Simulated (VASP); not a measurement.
# Band structures of ZnS and ZnSe

ZnS and ZnSe in one structure type (F4̄3m), both from an HSE06 calculation by VASP. They differ in one element alone, S and Se, which stand in one column of the periodic table. Each panel has its zero at its own valence-band top.

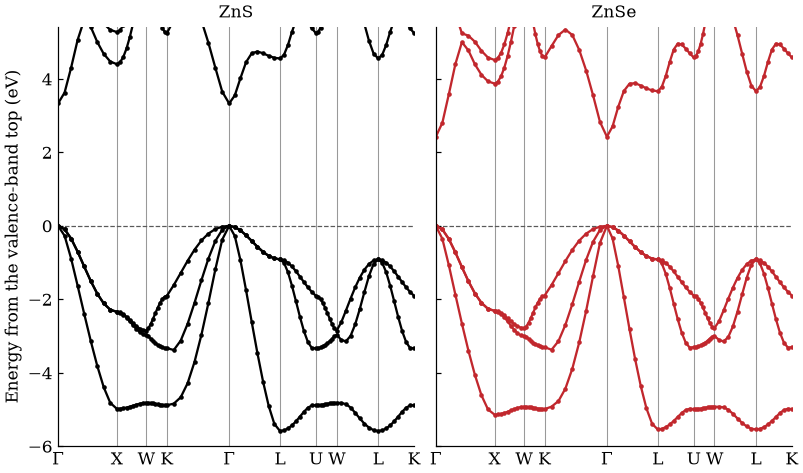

```
compound  a (Å)  gap on the path (eV)    kind  valence top  conduction bottom
     ZnS   5.41                  3.33  direct            Γ                  Γ
    ZnSe   5.67                  2.43  direct            Γ                  Γ
```

From ZnS to ZnSe the gap falls, from 3.33 to 2.43 eV. Both gaps are direct on this path. Spin–orbit coupling is left out, which matters most for the heaviest of them.

What the underlying runs cost (VASP, SCF and bands, HSE06, 2 atoms, k-mesh 5×5×5, cutoff 350 eV), all on 4 MPI ranks of Intel Xeon 6975P-C (Granite Rapids), shared host:

| formula | wall time |
| --- | --- |
| ZnS | 2.7 min |
| ZnSe | 2.9 min |
